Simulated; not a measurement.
# Formation energy of O_i in SiO₂

An O interstitial, placed in a void with 6 neighbours (O_i) in SiO₂ (P3₂21), in a supercell of 72 atoms. The energies are PBEsol results of an electronic-structure code. Zero on the horizontal axis is the valence edge.

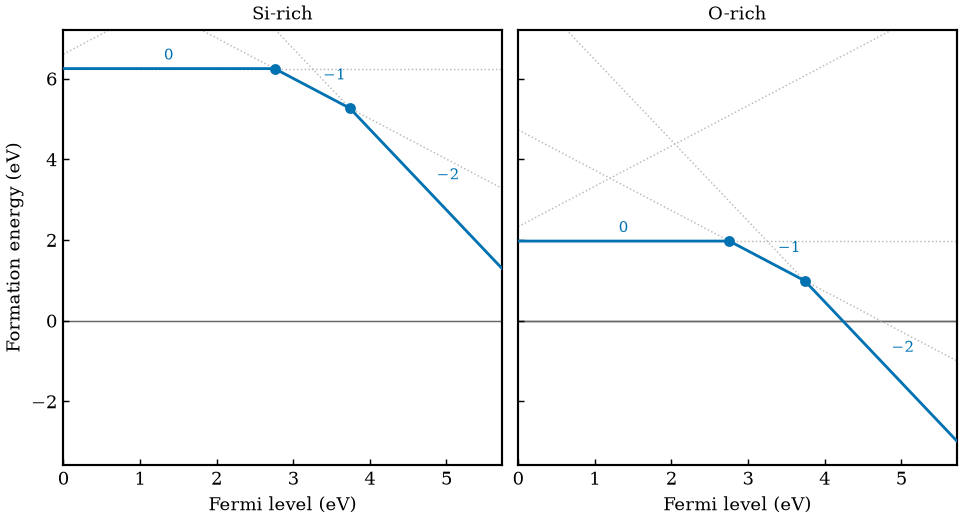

From the valence edge to the conduction edge the lowest charge state goes 0 → −1 → −2. The transition levels are ε(0/−1) = 2.76 eV and ε(−1/−2) = 3.74 eV, counted from the valence edge. Going from Si-rich to O-rich conditions lowers all formation energies by 4.27 eV and leaves the transition levels where they are. Dotted lines continue the other charge states. Under O-rich conditions the energy falls below zero for some positions of the Fermi level, where the crystal would take up the defect by itself. Each limit is set by that element alone; where another compound of these elements is stable, the true range is narrower. Charge states from +1 to −2 were run. Only this site was run; in some charge states another one may be lower. The corrections for finite cell size reach 1.26 eV. The gap of 5.72 eV is that of PBEsol, which is as a rule too small; with a hybrid functional levels can move by an eV or more too.

Unless a measurement is named, the values are calculated.

Measured cost of this study's runs, whether or not they are used above, all on 4 threads of Arm Neoverse V1, shared host:

| run | level | formula | atoms | charge | k-mesh | cutoff | runs | wall time |
| --- | --- | --- | --- | --- | --- | --- | --- | --- |
| relaxation of atoms | PBEsol | Si24O49 | 73 | -2 to 0 | 1×1×1 | 420 eV | 2 | 2.2 to 5.4 min each |
| relaxation of atoms | PBEsol, spin-polarised | Si24O49 | 73 | -2 to +1 | 1×1×1 | 420 eV | 4 | 5.1 to 11 min each |
| relaxation of atoms | PBEsol | SiO2 | 18 | 0 | 2×2×1 | 420 eV | 1 | 4.6 s |
| SCF and bands | PBEsol | SiO2 | 9 | 0 | 7×7×5 | 420 eV | 2 | 15 s each |
| SCF, from a saved state | PBEsol | Si24O49 | 73 | -2 to 0 | 2×2×2 | 420 eV | 6 | 76 s to 2.3 min each |
| SCF and fields at the nuclei, from a saved state | PBEsol, spin-polarised | Si24O49 | 73 | -2 to +1 | 2×2×2 | 420 eV | 4 | 2.7 to 3.4 min each |
| SCF | PBEsol | SiO2 | 18 | 0 | 4×4×2 | 420 eV | 1 | 9.2 s |
| place-levels (post-processing) | PBEsol | Si24O49 | 73 | 0 | – | – | 1 | 0.76 s |

Each time is that of one step. Some steps read the files of earlier runs, which need not all be listed here.
